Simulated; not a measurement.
Run report: LuAl3, single-point calculation

The run: single-point calculation of LuAl3 (4 atoms in the cell). Method and program: DFT PBEsol, scalar-relativistic, plane waves, PAW, no spin polarisation.

The structure derives from a Materials Project entry.

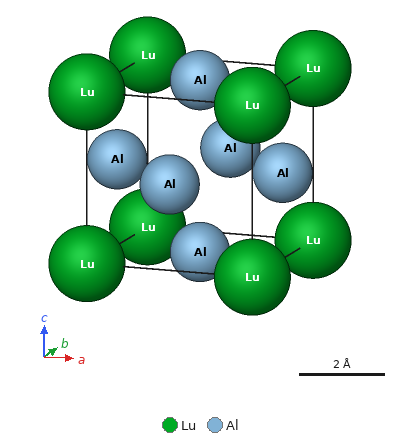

**Figure 1.** The input geometry (spheres-only view of the cell of the calculation, seen slightly off an axis).

The input
```yaml
crystal:
  lattice:
    - [4.16854226, 0.0, 0.0]
    - [0.0, 4.16854226, 0.0]
    - [0.0, 0.0, 4.16854226]
  atoms:
    - { symbol: Lu, position: [0.0, 0.0, 0.0] }
    - { symbol: Al, position: [0.0, 0.5, 0.5] }
    - { symbol: Al, position: [0.5, 0.5, 0.0] }
    - { symbol: Al, position: [0.5, 0.0, 0.5] }
basis:
  ecutwfc: 420
  fft_grid_basis: typed
kpoints:
  mp_grid: { grid: [8, 8, 8] }
hamiltonian:
  xc: pbesol
  pseudopotentials: { kind: paw }
scf:
  occupations: { method: gaussian, width: 0.05 }
output:
  forces: true
  stress: true
  eigenvalues: true
  bader: true
  write_density: true
  volumetric_format: npy
```

Run as:
```bash
dft run input.yaml --threads 1 --pin off --max-ram 2560MiB --backend cpu --events-out ev --progress --plain --runs-dir out
```

What the program printed
```
Engine: dft, aarch64-unknown-linux-gnu
Pseudopotentials: kind: paw
Pseudopotential: Lu, paw, valence charge 25, recommended cutoff 420 eV (normal), Lu.paw
Pseudopotential: Al, paw, valence charge 3, recommended cutoff 420 eV (normal), Al.paw
Functional definition: PBEsol
  exchange = pbesol_x
  correlation = pbesol_c
Crystal: 4 atoms, lattice volume = 72.436 Å³
Basis set: ecut = 420 eV, 1365 PW (Γ), exchange–correlation on 60×60×60 points (8 copies of the dense FFT grid, shifted against one another)
Bands: 21, of which v1, the nominal top of the filled ones, is band 17 counted from 1 (16 counted from 0)
Symmetry: 48 space group operations
Space group: Pm-3m (ITA 221), of the structure as read, at distance tolerance 4.2e-5 Å
k-points: 35 of 512
Non-local potential: Lu, projectors of the file, l = 0: 3, l = 1: 2, l = 2: 2, l = 3: 3
Non-local potential: Al, projectors of the file, l = 0: 2, l = 1: 2, l = 2: 1
PAW form: soft (Blöchl's): semilocal exchange-correlation on the pseudo side does not see the compensation charge
PAW frozen core: Lu, regenerated for the run's functional, and the local potential with it (the file was generated under x = pbe(κ = 0.804, μ = 0.2195149727645171), c = pbe(β = 0.06672455060314922))
PAW frozen core: Al, regenerated for the run's functional, and the local potential with it (the file was generated under x = pbe(κ = 0.804, μ = 0.2195149727645171), c = pbe(β = 0.06672455060314922))
PAW one-centre angular grid: Lu, 590 points (default); XC on 64 Gauss nodes
PAW one-centre angular grid: Al, 110 points (default); XC on 64 Gauss nodes
Initial density: superposition of atomic densities (neutral atoms: chi_scale 0, normalization atom), corrected by the library's trained network
Initial wavefunctions: pseudopotential atomic-orbital guess
Functional: x = pbesol(κ = 0.804, μ = 0.12345679012345678), c = pbesol(β = 0.046)
SCF iter   1: F=—  HF=-16186.865912 eV  |F-HF|=—  |Δ(HF+E_count)|=         —  Δρ=3.52e-3  dr2=2.96e-2  ethr=1.77e-3  ⟨swp⟩=7.5  Hψ=4270  notcnv=0
preconditioner: auto → Kerker (q_TF=auto, 2.405 Å⁻¹)  [metal: Δε(μ)=0.024 eV  Ē_g=6.330 eV  σ=0.050 eV  W_gap=0.25  n_scr=18 (ndim 8)  ℏωp=22.2 eV  f_vac=0.000  D(μ)=2.40/eV (n_scr^D=18)]
SCF iter   2: F=—  HF=-16186.859450 eV  |F-HF|=—  |Δ(HF+E_count)|=   6.46e-3  Δρ=2.33e-3  dr2=1.16e-2  ethr=8.69e-5  ⟨swp⟩=2.7  Hψ=1660  notcnv=0  defer=3
SCF iter   3: F=—  HF=-16186.860303 eV  |F-HF|=—  |Δ(HF+E_count)|=   8.53e-4  Δρ=2.50e-3  dr2=5.77e-3  ethr=3.41e-5  ⟨swp⟩=2.7  Hψ=1509  notcnv=0  defer=3
SCF iter   4: F=—  HF=-16186.855662 eV  |F-HF|=—  |Δ(HF+E_count)|=   4.64e-3  Δρ=5.13e-4  dr2=1.03e-4  ethr=1.70e-5  ⟨swp⟩=3.2  Hψ=1814  notcnv=0  defer=4
SCF iter   5: F=—  HF=-16186.855504 eV  |F-HF|=—  |Δ(HF+E_count)|=   1.57e-4  Δρ=1.83e-4  dr2=2.65e-5  ethr=3.04e-7  ⟨swp⟩=3.0  Hψ=1844  notcnv=0  defer=4
SCF iter   6: F=—  HF=-16186.855596 eV  |F-HF|=—  |Δ(HF+E_count)|=   9.18e-5  Δρ=7.63e-5  dr2=2.40e-6  ethr=7.79e-8  ⟨swp⟩=2.1  Hψ=1347  notcnv=0  defer=4
SCF iter   7: F=—  HF=-16186.855589 eV  |F-HF|=—  |Δ(HF+E_count)|=   7.37e-6  Δρ=1.23e-5  dr2=1.09e-7  ethr=7.05e-9  ⟨swp⟩=3.1  Hψ=1664  notcnv=0  defer=4
SCF iter   8: F=—  HF=-16186.855588 eV  |F-HF|=—  |Δ(HF+E_count)|=   2.39e-7  Δρ=5.90e-6  dr2=1.62e-8  ethr=2.94e-10  ⟨swp⟩=8.7  Hψ=4704  notcnv=0
SCF iter   9: F=-16186.855588 eV  HF=-16186.855588 eV  |F-HF|=5.98e-9  |Δ(HF+E_count)|=   9.28e-8  Δρ=9.74e-7  dr2=3.68e-10  ethr=4.77e-11  ⟨swp⟩=5.5  Hψ=3254  notcnv=0
SCF 1 converged in 9 iterations: F = -16186.855588 eV  dr2 = 3.68e-10
  greatest PAW one-centre occupation: 0.998 electrons in one spin orbital (limit 2), on the Lu atom at site 0 (counted from 0), in its partial waves of l = 0
```

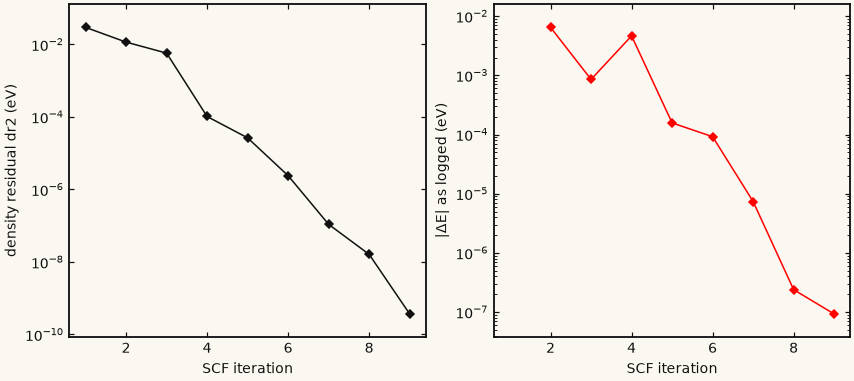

**Figure 2.** Convergence of the self-consistent field: density residual dr2 and size of the energy change against the SCF iteration. The residual falls at every step.

```
SCF converged after 9 iterations
Free energy (F): -16186.855588 eV
Harris-Foulkes:  -16186.855588 eV  (|F-HF|=5.98e-9)
Internal energy: -16186.852099 eV  (E = F + TS)
E sigma→0 (E₀):  -16186.853844 eV
Entropy (-TS):   -0.003489 eV (-0.872 meV/atom)
Fermi energy:    10.902148 eV
--- Per-component energies (eV) ---
  E_band       = -8.891882
  E_kinetic    = 493.437283
  E_local      = -8164.161065  (includes V_loc(G=0)·N_el)
  E_nonlocal   = 610.604059
  E_hartree    = 3530.632409
  E_xc         = -337.078650
  E_vxc        = -348.176244  (∫ρ·V_xc dr)
  E_paw        = -8619.310247  (= ΣΔE_a)
  E_vpaw       = 338.137756  (= ΣTr[D̂ρ^β])
  E_aug_tail   = 0.000028  (compensation charges beyond the density's cutoff)
  E_ewald      = -3702.225502
  E_core_change = 1.249585  (= ΣΔE_core)
  E_smearing   = -0.003489  (= −TS)
  E_closure    = 0.000000  (closes the sum)
  Σ components = -16186.855588   (vs F -16186.855588, Δ=0.00e0)
--- Forces (eV/Å), atoms counted from 1 ---
  atom   1  Lu    -0.00000000     0.00000000     0.00000000
  atom   2  Al     0.00000000    -0.00000000     0.00000000
  atom   3  Al    -0.00000000    -0.00000000     0.00000000
  atom   4  Al    -0.00000000    -0.00000000     0.00000000
  max |Σ_I F_I| component: 2.19e-30 eV/Å
--- Stress (GPa, compression-positive) ---
       -1.329107       0.000000       0.000000
       -0.000000      -1.329107       0.000000
        0.000000       0.000000      -1.329107
  P = ⅓ Tr σ = -1.3291 GPa (-13.291 kbar)
--- Band table (eV; the first three rows and the last of 35) ---
  k-point 0: bands = ["-44.7347", "-15.4949", "-15.4949", "-15.4949", "0.9551", "6.3242", "6.3242", "6.3242", "6.3255", "6.3255", "6.3255", "6.3560", "7.9784", "7.9784", "9.3025", "9.3025", "9.3025", "11.9065", "12.7135", "12.7135", "12.7135"]
  k-point 1: bands = ["-44.7346", "-15.5032", "-15.4942", "-15.4942", "1.1079", "6.3128", "6.3192", "6.3250", "6.3250", "6.3297", "6.3297", "6.3550", "7.1910", "8.0979", "9.2741", "9.2741", "9.6922", "12.5153", "12.5153", "12.6029", "12.7839"]
  k-point 2: bands = ["-44.7343", "-15.5232", "-15.4926", "-15.4926", "1.5574", "5.7772", "6.3087", "6.3263", "6.3263", "6.3408", "6.3408", "6.3526", "6.3654", "8.4374", "9.1924", "9.1924", "10.4423", "12.2316", "12.2316", "12.9698", "13.0648"]
  k-point 34: bands = ["-44.7325", "-15.5358", "-15.5358", "-15.5358", "5.9159", "5.9159", "5.9159", "6.1033", "6.3402", "6.3402", "6.3402", "6.3468", "6.3468", "6.3468", "6.8515", "8.3271", "8.3271", "8.3271", "11.1908", "14.9838", "14.9838"]
--- Bader charges: 4 sites ---
  site symbol  charge [e]  shift [e]
     0     Lu      0.9679     0.0000
     1     Al     -0.3226     0.0000
     2     Al     -0.3226     0.0000
     3     Al     -0.3226     0.0000
  estimated error of the sums over rays = 3.1e-4 e
```

Key numbers

| quantity | value |
| --- | --- |
| outcome | converged |
| space group (tolerance 0.01 Å) | Pm-3m (221) |
| electrons treated | 34 |
| free energy | −16186.8556 eV |
| Fermi energy | 10.902 eV |
| gap on the k-point mesh | none (metallic) |
| pressure | −1.33 GPa |
| largest force (length of the vector) | under 0.001 eV/Å |
| hardware | 1 thread of Arm Neoverse N1, 98 GiB of memory available, shared host |
| wall time | 27 s |
| peak memory | 0.34 GiB |
